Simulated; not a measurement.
# Geometry relaxation, with input and output: CdTe (part 1 of 2)

- system: CdTe (P3₁21, 6 atoms in the cell)
- method: DFT PBEsol, scalar-relativistic, plane waves, PAW, no spin polarisation

The structure was made by swapping elements on the sites of another compound; it need not be a known phase. It belongs to a series of runs on one base structure; here: Hg -> Cd on all its sites, cell and atoms relaxed. Figures and captions count atoms from 1; the log counts them from 0 in places.

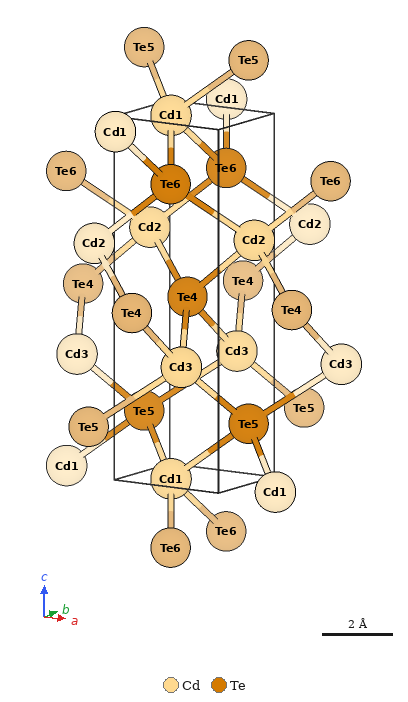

The structure as given in the input (ball-and-stick view of the cell of the calculation, seen slightly off an axis; neighbours outside the cell are drawn fainter; atoms are numbered from 1 in the order of the input). An atom can appear more than once, as a periodic image. Near neighbours in the periodic cell (some may lie outside the picture): Cd has 4 Te at 2.82 to 3.19 Å; Te has 4 Cd at 2.82 to 3.19 Å.

Key numbers

| quantity | value |
| --- | --- |
| outcome | converged |
| space group (tolerance 0.01 Å) | P3₁21 (152) |
| electrons treated | 108 |
| free energy | −45258.5424 eV |
| Fermi energy | 9.140 eV |
| gap on the k-point mesh | 0.10 eV |
| pressure | −0.02 GPa |
| final volume | 181.92 Å³ |
| largest force (length of the vector) at the end | 0.001 eV/Å |
| final cell | a = 4.524 Å, b = 4.524 Å, c = 10.265 Å, α = 90.00°, β = 90.00°, γ = 120.00° |
| hardware | 1 thread of AMD EPYC (Zen 5), 64 GiB of memory available, shared host |
| wall time | 3.8 min |
| peak memory | 0.9 GiB |

Input
```yaml
crystal:
  lattice:
    - [4.6477998345, 0.0, 0.0]
    - [-2.3238999173, 4.0251127284, 0.0]
    - [0.0, 0.0, 10.459881795]
  atoms:
    - { symbol: Cd, position: [0.3556896046, 0.3556896046, 0.0] }
    - { symbol: Cd, position: [0.0, 0.6443103954, 0.6666666667] }
    - { symbol: Cd, position: [0.6443103954, 0.0, 0.3333333333] }
    - { symbol: Te, position: [0.4587185847, 0.4587185847, 0.5] }
    - { symbol: Te, position: [0.0, 0.5412814153, 0.1666666667] }
    - { symbol: Te, position: [0.5412814153, 0.0, 0.8333333333] }
basis:
  ecutwfc: 420
kpoints:
  mp_grid: { grid: [12, 12, 4] }
hamiltonian:
  xc: pbesol
scf:
  occupations: { method: gaussian, width: 0.02 }
output:
  forces: true
  stress: true
  eigenvalues: true
relax:
  adjacent_minimum: "off"
  f_tol: 0.01
  max_steps: 60
  cell: { stress_tol: 0.1 }
```

Launched with:
```bash
dft run input.yaml --threads 1 --pin off --max-ram 2560MiB --backend cpu --events-out ev --progress --plain --runs-dir out
```

What the program printed
```
Engine: dft, x86_64-unknown-linux-gnu
Pseudopotentials: kind: paw
Pseudopotential: Cd, paw, valence charge 20, recommended cutoff 420 eV (normal), Cd.paw
Pseudopotential: Te, paw, valence charge 16, recommended cutoff 420 eV (normal), Te.paw
Functional definition: PBEsol
  exchange = pbesol_x
  correlation = pbesol_c
Crystal: 6 atoms, lattice volume = 195.683 Å³
Basis set: ecut = 420 eV, 3809 PW (Γ), exchange–correlation on 64×64×144 points (8 copies of the dense FFT grid, shifted against one another)
Bands: 65, of which v1, the nominal top of the filled ones, is band 54 counted from 1 (53 counted from 0)
Symmetry: 6 space group operations
Space group: P3121 (ITA 152), of the structure as read, at distance tolerance 5.8e-5 Å
k-points: 69 of 576 (time reversal used)
Non-local potential: Cd, projectors of the file, l = 0: 3, l = 1: 2, l = 2: 2, l = 3: 1
Non-local potential: Te, projectors of the file, l = 0: 2, l = 1: 2, l = 2: 2, l = 3: 2
PAW form: soft (Blöchl's): semilocal exchange-correlation on the pseudo side does not see the compensation charge
PAW frozen core: Cd, regenerated for the run's functional, and the local potential with it (the file was generated under x = pbe(κ = 0.804, μ = 0.2195149727645171), c = pbe(β = 0.06672455060314922))
PAW frozen core: Te, regenerated for the run's functional, and the local potential with it (the file was generated under x = pbe(κ = 0.804, μ = 0.2195149727645171), c = pbe(β = 0.06672455060314922))
PAW one-centre angular grid: Cd, 590 points (default); XC on 64 Gauss nodes
PAW one-centre angular grid: Te, 590 points (default); XC on 64 Gauss nodes
Initial density: superposition of atomic densities (neutral atoms: chi_scale 0, normalization atom), corrected by the library's trained network
Initial wavefunctions: pseudopotential atomic-orbital guess
Functional: x = pbesol(κ = 0.804, μ = 0.12345679012345678), c = pbesol(β = 0.046)
SCF iter   1: F=—  HF=-45258.168491 eV  |F-HF|=—  |Δ(HF+E_count)|=         —  Δρ=3.44e-3  dr2=2.47e-2  ethr=1.77e-3  ⟨swp⟩=6.6  Hψ=16529  notcnv=0  defer=37
preconditioner: auto → Resta (q_TF=auto, 2.471 Å⁻¹)  ε∞=4.3  [insulator: Δε(μ)=0.411 eV  Ē_g=10.673 eV  σ=0.020 eV  W_gap=1.00  n_scr=50 (ndim 8)  ℏωp=19.5 eV  f_vac=0.063  D(μ)=0.00/eV (n_scr^D=0)  ε∞_Penn≈4.3]
SCF iter   2: F=—  HF=-45258.161568 eV  |F-HF|=—  |Δ(HF+E_count)|=   6.92e-3  Δρ=1.32e-3  dr2=5.00e-3  ethr=2.29e-5  ⟨swp⟩=2.1  Hψ=7468  notcnv=0  defer=340
SCF iter   3: F=—  HF=-45258.160867 eV  |F-HF|=—  |Δ(HF+E_count)|=   7.01e-4  Δρ=3.96e-4  dr2=4.09e-4  ethr=4.63e-6  ⟨swp⟩=2.0  Hψ=6076  notcnv=0  defer=340
SCF iter   4: F=—  HF=-45258.160940 eV  |F-HF|=—  |Δ(HF+E_count)|=   7.32e-5  Δρ=1.44e-4  dr2=5.48e-5  ethr=3.79e-7  ⟨swp⟩=2.0  Hψ=6886  notcnv=0  defer=340
SCF iter   5: F=—  HF=-45258.161095 eV  |F-HF|=—  |Δ(HF+E_count)|=   1.55e-4  Δρ=4.46e-5  dr2=4.90e-6  ethr=5.07e-8  ⟨swp⟩=2.0  Hψ=6008  notcnv=0  defer=340
SCF iter   6: F=—  HF=-45258.161100 eV  |F-HF|=—  |Δ(HF+E_count)|=   5.11e-6  Δρ=1.26e-5  dr2=2.99e-7  ethr=4.54e-9  ⟨swp⟩=2.0  Hψ=6008  notcnv=0  defer=340
SCF iter   7: F=-45258.161100 eV  HF=-45258.161100 eV  |F-HF|=6.16e-9  |Δ(HF+E_count)|=   1.25e-7  Δρ=3.20e-6  dr2=1.86e-8  ethr=9.26e-11  ⟨swp⟩=11.0  Hψ=20678  notcnv=0
SCF 1 converged in 7 iterations: F = -45258.161100 eV  dr2 = 1.86e-8
  greatest PAW one-centre occupation: 1.000 electrons in one spin orbital (limit 2), on the Cd atom at site 2 (counted from 0), in its partial waves of l = 0
relax step   1: F+E_penalty+E_count = -45258.16110010 eV  Δ(F+E_penalty+E_count) = +0.000e0 eV  max|allowed force component| = 2.411e-1 eV/Å  Δτ_max = 0.0000 Å  P = -3.536 GPa  Ω = 195.683 Å³  (7 SCF iters, dr2 threshold 1.00e-7 eV, accepted)
Crystal: 6 atoms, lattice volume = 171.545 Å³
Basis set: ecut = 420 eV, 3363 PW (Γ), exchange–correlation on 64×64×144 points (8 copies of the dense FFT grid, shifted against one another)
Initial density: handed on by an earlier stage of this run
Initial wavefunctions: those handed on with the density
iter 1 solved again at ethr=1.64e-5 eV; its pass at ethr=3.10e-3 eV (dr2=1.77e-2 eV) is discarded
SCF iter   1: F=—  HF=-45258.432654 eV  |F-HF|=—  |Δ(HF+E_count)|=         —  Δρ=4.28e-3  dr2=1.83e-2  ethr=1.64e-5  ⟨swp⟩=3.5  Hψ=25457  notcnv=0
preconditioner: auto → Resta (q_TF=auto, 2.526 Å⁻¹)  ε∞=4.4  [insulator: Δε(μ)=0.606 eV  Ē_g=11.243 eV  σ=0.020 eV  W_gap=1.00  n_scr=50 (ndim 8)  ℏωp=20.8 eV  f_vac=0.020  D(μ)=0.00/eV (n_scr^D=0)  ε∞_Penn≈4.4]
SCF iter   2: F=—  HF=-45258.428845 eV  |F-HF|=—  |Δ(HF+E_count)|=   3.81e-3  Δρ=2.14e-3  dr2=4.55e-3  ethr=1.64e-5  ⟨swp⟩=2.0  Hψ=6689  notcnv=0
SCF iter   3: F=—  HF=-45258.428580 eV  |F-HF|=—  |Δ(HF+E_count)|=   2.65e-4  Δρ=4.20e-4  dr2=3.43e-4  ethr=4.21e-6  ⟨swp⟩=2.0  Hψ=6490  notcnv=0
SCF iter   4: F=—  HF=-45258.428787 eV  |F-HF|=—  |Δ(HF+E_count)|=   2.06e-4  Δρ=1.09e-4  dr2=2.19e-5  ethr=3.18e-7  ⟨swp⟩=2.3  Hψ=6539  notcnv=0
SCF iter   5: F=—  HF=-45258.428791 eV  |F-HF|=—  |Δ(HF+E_count)|=   4.50e-6  Δρ=4.18e-5  dr2=2.57e-6  ethr=2.03e-8  ⟨swp⟩=2.0  Hψ=7383  notcnv=0
SCF iter   6: F=-45258.428792 eV  HF=-45258.428793 eV  |F-HF|=2.08e-7  |Δ(HF+E_count)|=   1.30e-6  Δρ=1.58e-5  dr2=3.48e-7  ethr=5.56e-10  ⟨swp⟩=7.4  Hψ=18849  notcnv=0
SCF 2 converged in 6 iterations: F = -45258.428792 eV  dr2 = 3.48e-7
relax step   2: F+E_penalty+E_count = -45258.42879238 eV  Δ(F+E_penalty+E_count) = -2.677e-1 eV  max|allowed force component| = 2.265e-1 eV/Å  Δτ_max = 0.0898 Å  P = +1.624 GPa  Ω = 171.545 Å³  energy of the carried Pulay correction = +4.478e-3 eV  (6 SCF iters, dr2 threshold 6.00e-7 eV, accepted)
Crystal: 6 atoms, lattice volume = 178.597 Å³
Basis set: ecut = 420 eV, 3485 PW (Γ), exchange–correlation on 64×64×144 points (8 copies of the dense FFT grid, shifted against one another)
iter 1 solved again at ethr=1.64e-5 eV; its pass at ethr=3.10e-3 eV (dr2=1.77e-2 eV) is discarded
SCF iter   1: F=—  HF=-45258.506225 eV  |F-HF|=—  |Δ(HF+E_count)|=         —  Δρ=4.57e-3  dr2=1.86e-2  ethr=1.64e-5  ⟨swp⟩=3.3  Hψ=22722  notcnv=0
preconditioner: auto → Resta (q_TF=auto, 2.509 Å⁻¹)  ε∞=4.4  [insulator: Δε(μ)=0.415 eV  Ē_g=11.125 eV  σ=0.020 eV  W_gap=1.00  n_scr=50 (ndim 8)  ℏωp=20.4 eV  f_vac=0.036  D(μ)=0.00/eV (n_scr^D=0)  ε∞_Penn≈4.4]
SCF iter   2: F=—  HF=-45258.502354 eV  |F-HF|=—  |Δ(HF+E_count)|=   3.87e-3  Δρ=2.26e-3  dr2=3.85e-3  ethr=1.64e-5  ⟨swp⟩=2.0  Hψ=6709  notcnv=0
SCF iter   3: F=—  HF=-45258.502417 eV  |F-HF|=—  |Δ(HF+E_count)|=   6.37e-5  Δρ=4.75e-4  dr2=3.44e-4  ethr=3.57e-6  ⟨swp⟩=2.4  Hψ=7262  notcnv=0
SCF iter   4: F=—  HF=-45258.502596 eV  |F-HF|=—  |Δ(HF+E_count)|=   1.79e-4  Δρ=1.59e-4  dr2=3.59e-5  ethr=3.19e-7  ⟨swp⟩=2.0  Hψ=6197  notcnv=0
SCF iter   5: F=—  HF=-45258.502591 eV  |F-HF|=—  |Δ(HF+E_count)|=   4.89e-6  Δρ=5.10e-5  dr2=3.13e-6  ethr=3.32e-8  ⟨swp⟩=2.1  Hψ=7798  notcnv=0
SCF iter   6: F=-45258.502592 eV  HF=-45258.502592 eV  |F-HF|=2.82e-8  |Δ(HF+E_count)|=   1.17e-6  Δρ=1.05e-5  dr2=2.31e-7  ethr=5.56e-10  ⟨swp⟩=7.1  Hψ=18554  notcnv=0
SCF 3 converged in 6 iterations: F = -45258.502592 eV  dr2 = 2.31e-7
relax step   3: F+E_penalty+E_count = -45258.50259213 eV  Δ(F+E_penalty+E_count) = -7.380e-2 eV  max|allowed force component| = 1.231e-1 eV/Å  Δτ_max = 0.1286 Å  P = -0.043 GPa  Ω = 178.597 Å³  energy of the carried Pulay correction = +3.110e-3 eV  (6 SCF iters, dr2 threshold 6.00e-7 eV, accepted)
Crystal: 6 atoms, lattice volume = 179.395 Å³
iter 1 solved again at ethr=1.83e-5 eV; its pass at ethr=3.10e-3 eV (dr2=1.97e-2 eV) is discarded
SCF iter   1: F=—  HF=-45258.532859 eV  |F-HF|=—  |Δ(HF+E_count)|=         —  Δρ=4.79e-3  dr2=2.04e-2  ethr=1.83e-5  ⟨swp⟩=4.2  Hψ=22310  notcnv=0
preconditioner: auto → Resta (q_TF=auto, 2.507 Å⁻¹)  ε∞=4.4  [insulator: Δε(μ)=0.300 eV  Ē_g=11.129 eV  σ=0.020 eV  W_gap=1.00  n_scr=50 (ndim 8)  ℏωp=20.4 eV  f_vac=0.033  D(μ)=0.00/eV (n_scr^D=0)  ε∞_Penn≈4.4]
SCF iter   2: F=—  HF=-45258.528206 eV  |F-HF|=—  |Δ(HF+E_count)|=   4.65e-3  Δρ=2.31e-3  dr2=3.65e-3  ethr=1.83e-5  ⟨swp⟩=2.0  Hψ=6900  notcnv=0
SCF iter   3: F=—  HF=-45258.528332 eV  |F-HF|=—  |Δ(HF+E_count)|=   1.27e-4  Δρ=4.91e-4  dr2=2.71e-4  ethr=3.38e-6  ⟨swp⟩=2.0  Hψ=7813  notcnv=0
SCF iter   4: F=—  HF=-45258.528533 eV  |F-HF|=—  |Δ(HF+E_count)|=   2.01e-4  Δρ=1.55e-4  dr2=3.61e-5  ethr=2.51e-7  ⟨swp⟩=2.0  Hψ=6115  notcnv=0
SCF iter   5: F=—  HF=-45258.528529 eV  |F-HF|=—  |Δ(HF+E_count)|=   4.05e-6  Δρ=4.71e-5  dr2=3.22e-6  ethr=3.34e-8  ⟨swp⟩=2.1  Hψ=7711  notcnv=0
SCF iter   6: F=-45258.528530 eV  HF=-45258.528530 eV  |F-HF|=2.90e-8  |Δ(HF+E_count)|=   1.33e-6  Δρ=8.11e-6  dr2=1.60e-7  ethr=5.56e-10  ⟨swp⟩=7.1  Hψ=18550  notcnv=0
SCF 4 converged in 6 iterations: F = -45258.528530 eV  dr2 = 1.60e-7
  greatest PAW one-centre occupation: 1.000 electrons in one spin orbital (limit 2), on the Cd atom at site 1 (counted from 0), in its partial waves of l = 0
relax step   4: F+E_penalty+E_count = -45258.52853045 eV  Δ(F+E_penalty+E_count) = -2.594e-2 eV  max|allowed force component| = 9.012e-2 eV/Å  Δτ_max = 0.1381 Å  P = -0.162 GPa  Ω = 179.395 Å³  energy of the carried Pulay correction = +2.958e-3 eV  (6 SCF iters, dr2 threshold 6.00e-7 eV, accepted)
Crystal: 6 atoms, lattice volume = 183.363 Å³
Basis set: ecut = 420 eV, 3593 PW (Γ), exchange–correlation on 64×64×144 points (8 copies of the dense FFT grid, shifted against one another)
iter 1 solved again at ethr=3.23e-5 eV; its pass at ethr=3.10e-3 eV (dr2=3.49e-2 eV) is discarded
SCF iter   1: F=—  HF=-45258.546470 eV  |F-HF|=—  |Δ(HF+E_count)|=         —  Δρ=5.85e-3  dr2=3.67e-2  ethr=3.23e-5  ⟨swp⟩=3.2  Hψ=21903  notcnv=0
preconditioner: auto → Resta (q_TF=auto, 2.498 Å⁻¹)  ε∞=4.3  [insulator: Δε(μ)=0.135 eV  Ē_g=11.092 eV  σ=0.020 eV  W_gap=1.00  n_scr=50 (ndim 8)  ℏωp=20.2 eV  f_vac=0.034  D(μ)=0.00/eV (n_scr^D=0)  ε∞_Penn≈4.3]
SCF iter   2: F=—  HF=-45258.538290 eV  |F-HF|=—  |Δ(HF+E_count)|=   8.18e-3  Δρ=2.83e-3  dr2=7.15e-3  ethr=3.23e-5  ⟨swp⟩=2.9  Hψ=7940  notcnv=0
SCF iter   3: F=—  HF=-45258.537991 eV  |F-HF|=—  |Δ(HF+E_count)|=   2.99e-4  Δρ=6.41e-4  dr2=6.30e-4  ethr=6.62e-6  ⟨swp⟩=2.9  Hψ=7709  notcnv=0
SCF iter   4: F=—  HF=-45258.538084 eV  |F-HF|=—  |Δ(HF+E_count)|=   9.32e-5  Δρ=1.36e-4  dr2=3.17e-5  ethr=5.83e-7  ⟨swp⟩=3.0  Hψ=6982  notcnv=0
SCF iter   5: F=—  HF=-45258.538267 eV  |F-HF|=—  |Δ(HF+E_count)|=   1.84e-4  Δρ=5.33e-5  dr2=4.32e-6  ethr=2.93e-8  ⟨swp⟩=2.0  Hψ=7997  notcnv=0
SCF iter   6: F=—  HF=-45258.538269 eV  |F-HF|=—  |Δ(HF+E_count)|=   1.61e-6  Δρ=2.17e-5  dr2=7.13e-7  ethr=4.00e-9  ⟨swp⟩=2.0  Hψ=8004  notcnv=0
SCF iter   7: F=-45258.538269 eV  HF=-45258.538269 eV  |F-HF|=2.95e-8  |Δ(HF+E_count)|=   2.00e-8  Δρ=4.21e-6  dr2=3.46e-8  ethr=4.70e-10  ⟨swp⟩=5.7  Hψ=17328  notcnv=0
SCF 5 converged in 7 iterations: F = -45258.538269 eV  dr2 = 3.46e-8
relax step   5: F+E_penalty+E_count = -45258.53826909 eV  Δ(F+E_penalty+E_count) = -9.739e-3 eV  max|allowed force component| = 2.281e-2 eV/Å  Δτ_max = 0.1427 Å  P = -0.551 GPa  Ω = 183.363 Å³  energy of the carried Pulay correction = +2.214e-3 eV  (7 SCF iters, dr2 threshold 5.08e-7 eV, accepted)
Crystal: 6 atoms, lattice volume = 181.293 Å³
Basis set: ecut = 420 eV, 3557 PW (Γ), exchange–correlation on 64×64×144 points (8 copies of the dense FFT grid, shifted against one another)
iter 1 solved again at ethr=3.36e-6 eV; its pass at ethr=3.10e-3 eV (dr2=3.62e-3 eV) is discarded
SCF iter   1: F=—  HF=-45258.544876 eV  |F-HF|=—  |Δ(HF+E_count)|=         —  Δρ=2.04e-3  dr2=3.78e-3  ethr=3.36e-6  ⟨swp⟩=2.8  Hψ=21450  notcnv=0
preconditioner: auto → Resta (q_TF=auto, 2.503 Å⁻¹)  ε∞=4.3  [insulator: Δε(μ)=0.131 eV  Ē_g=11.143 eV  σ=0.020 eV  W_gap=1.00  n_scr=50 (ndim 8)  ℏωp=20.3 eV  f_vac=0.025  D(μ)=0.00/eV (n_scr^D=0)  ε∞_Penn≈4.3]
SCF iter   2: F=—  HF=-45258.544061 eV  |F-HF|=—  |Δ(HF+E_count)|=   8.14e-4  Δρ=9.92e-4  dr2=7.06e-4  ethr=3.36e-6  ⟨swp⟩=2.0  Hψ=5580  notcnv=0
SCF iter   3: F=—  HF=-45258.544065 eV  |F-HF|=—  |Δ(HF+E_count)|=   3.87e-6  Δρ=2.15e-4  dr2=6.22e-5  ethr=6.54e-7  ⟨swp⟩=2.0  Hψ=6047  notcnv=0
SCF iter   4: F=—  HF=-45258.544222 eV  |F-HF|=—  |Δ(HF+E_count)|=   1.57e-4  Δρ=4.65e-5  dr2=3.67e-6  ethr=5.76e-8  ⟨swp⟩=2.3  Hψ=6698  notcnv=0
SCF iter   5: F=-45258.544222 eV  HF=-45258.544222 eV  |F-HF|=2.67e-7  |Δ(HF+E_count)|=   2.73e-7  Δρ=1.53e-5  dr2=3.79e-7  ethr=5.56e-10  ⟨swp⟩=7.1  Hψ=18797  notcnv=0
SCF 6 converged in 5 iterations: F = -45258.544222 eV  dr2 = 3.79e-7
relax step   6: F+E_penalty+E_count = -45258.54422246 eV  Δ(F+E_penalty+E_count) = -5.953e-3 eV  max|allowed force component| = 5.017e-3 eV/Å  Δτ_max = 0.0553 Å  P = +0.057 GPa  Ω = 181.293 Å³  energy of the carried Pulay correction = +2.600e-3 eV  (5 SCF iters, dr2 threshold 6.00e-7 eV, accepted)
Crystal: 6 atoms, lattice volume = 181.700 Å³
Basis set: ecut = 420 eV, 3581 PW (Γ), exchange–correlation on 64×64×144 points (8 copies of the dense FFT grid, shifted against one another)
iter 1 solved again at ethr=1.28e-6 eV; its pass at ethr=3.10e-3 eV (dr2=1.39e-3 eV) is discarded
SCF iter   1: F=—  HF=-45258.544841 eV  |F-HF|=—  |Δ(HF+E_count)|=         —  Δρ=1.29e-3  dr2=1.57e-3  ethr=1.28e-6  ⟨swp⟩=3.1  Hψ=21446  notcnv=0
preconditioner: auto → Resta (q_TF=auto, 2.502 Å⁻¹)  ε∞=4.3  [insulator: Δε(μ)=0.113 eV  Ē_g=11.139 eV  σ=0.020 eV  W_gap=1.00  n_scr=50 (ndim 8)  ℏωp=20.2 eV  f_vac=0.025  D(μ)=0.00/eV (n_scr^D=0)  ε∞_Penn≈4.3]
SCF iter   2: F=—  HF=-45258.544512 eV  |F-HF|=—  |Δ(HF+E_count)|=   3.30e-4  Δρ=6.27e-4  dr2=2.95e-4  ethr=1.28e-6  ⟨swp⟩=3.0  Hψ=8195  notcnv=0
SCF iter   3: F=—  HF=-45258.544510 eV  |F-HF|=—  |Δ(HF+E_count)|=   1.77e-6  Δρ=1.36e-4  dr2=2.58e-5  ethr=2.74e-7  ⟨swp⟩=2.9  Hψ=8870  notcnv=0
SCF iter   4: F=—  HF=-45258.544535 eV  |F-HF|=—  |Δ(HF+E_count)|=   2.53e-5  Δρ=2.54e-5  dr2=1.05e-6  ethr=2.39e-8  ⟨swp⟩=2.8  Hψ=6401  notcnv=0
SCF iter   5: F=—  HF=-45258.544671 eV  |F-HF|=—  |Δ(HF+E_count)|=   1.36e-4  Δρ=8.73e-6  dr2=1.21e-7  ethr=9.74e-10  ⟨swp⟩=2.0  Hψ=7382  notcnv=0
SCF iter   6: F=—  HF=-45258.544671 eV  |F-HF|=—  |Δ(HF+E_count)|=   8.98e-8  Δρ=1.75e-6  dr2=4.86e-9  ethr=1.12e-10  ⟨swp⟩=2.6  Hψ=7338  notcnv=0
SCF iter   7: F=—  HF=-45258.544671 eV  |F-HF|=—  |Δ(HF+E_count)|=   4.00e-9  Δρ=9.70e-7  dr2=1.28e-9  ethr=4.50e-12  ⟨swp⟩=2.0  Hψ=8004  notcnv=0
SCF iter   8: F=-45258.544671 eV  HF=-45258.544671 eV  |F-HF|=2.18e-11  |Δ(HF+E_count)|=  1.75e-10  Δρ=1.91e-7  dr2=5.64e-11  ethr=1.00e-12  ⟨swp⟩=3.1  Hψ=18166  notcnv=0
SCF 7 converged in 8 iterations: F = -45258.544671 eV  dr2 = 5.64e-11
relax step   7: F+E_penalty+E_count = -45258.54467075 eV  Δ(F+E_penalty+E_count) = -4.483e-4 eV  max|allowed force component| = 4.230e-3 eV/Å  Δτ_max = 0.0341 Å  P = -0.003 GPa  Ω = 181.700 Å³  energy of the carried Pulay correction = +2.524e-3 eV  (8 SCF iters, accepted)
Crystal: 6 atoms, lattice volume = 181.998 Å³
iter 1 solved again at ethr=2.85e-6 eV; its pass at ethr=3.10e-3 eV (dr2=3.07e-3 eV) is discarded
SCF iter   1: F=—  HF=-45258.545586 eV  |F-HF|=—  |Δ(HF+E_count)|=         —  Δρ=1.87e-3  dr2=3.35e-3  ethr=2.85e-6  ⟨swp⟩=2.8  Hψ=19375  notcnv=0
preconditioner: auto → Resta (q_TF=auto, 2.501 Å⁻¹)  ε∞=4.3  [insulator: Δε(μ)=0.098 eV  Ē_g=11.137 eV  σ=0.020 eV  W_gap=1.00  n_scr=50 (ndim 8)  ℏωp=20.2 eV  f_vac=0.021  D(μ)=0.00/eV (n_scr^D=0)  ε∞_Penn≈4.3]
SCF iter   2: F=—  HF=-45258.544845 eV  |F-HF|=—  |Δ(HF+E_count)|=   7.40e-4  Δρ=9.10e-4  dr2=6.24e-4  ethr=2.85e-6  ⟨swp⟩=3.0  Hψ=8213  notcnv=0
SCF iter   3: F=—  HF=-45258.544840 eV  |F-HF|=—  |Δ(HF+E_count)|=   4.85e-6  Δρ=2.00e-4  dr2=5.40e-5  ethr=5.78e-7  ⟨swp⟩=2.9  Hψ=8783  notcnv=0
SCF iter   4: F=—  HF=-45258.544855 eV  |F-HF|=—  |Δ(HF+E_count)|=   1.47e-5  Δρ=4.19e-5  dr2=2.76e-6  ethr=5.00e-8  ⟨swp⟩=3.0  Hψ=6673  notcnv=0
SCF iter   5: F=—  HF=-45258.544985 eV  |F-HF|=—  |Δ(HF+E_count)|=   1.30e-4  Δρ=1.58e-5  dr2=3.56e-7  ethr=2.56e-9  ⟨swp⟩=2.0  Hψ=7574  notcnv=0
SCF iter   6: F=—  HF=-45258.544985 eV  |F-HF|=—  |Δ(HF+E_count)|=   2.16e-7  Δρ=7.00e-6  dr2=6.70e-8  ethr=3.30e-10  ⟨swp⟩=2.0  Hψ=8004  notcnv=0
SCF iter   7: F=—  HF=-45258.544985 eV  |F-HF|=—  |Δ(HF+E_count)|=   4.45e-9  Δρ=1.36e-6  dr2=2.81e-9  ethr=6.20e-11  ⟨swp⟩=2.0  Hψ=8000  notcnv=0
SCF iter   8: F=-45258.544985 eV  HF=-45258.544985 eV  |F-HF|=1.16e-10  |Δ(HF+E_count)|=   3.49e-9  Δρ=2.37e-7  dr2=1.07e-10  ethr=1.00e-12  ⟨swp⟩=3.2  Hψ=16571  notcnv=0
SCF 8 converged in 8 iterations: F = -45258.544985 eV  dr2 = 1.07e-10
relax step   8: F+E_penalty+E_count = -45258.54498500 eV  Δ(F+E_penalty+E_count) = -3.142e-4 eV  max|allowed force component| = 1.103e-3 eV/Å  Δτ_max = 0.0490 Å  P = -0.043 GPa  Ω = 181.998 Å³  energy of the carried Pulay correction = +2.468e-3 eV  (8 SCF iters, accepted)
Crystal: 6 atoms, lattice volume = 181.924 Å³
iter 1 solved again at ethr=4.89e-7 eV; its pass at ethr=3.10e-3 eV (dr2=5.28e-4 eV) is discarded
```
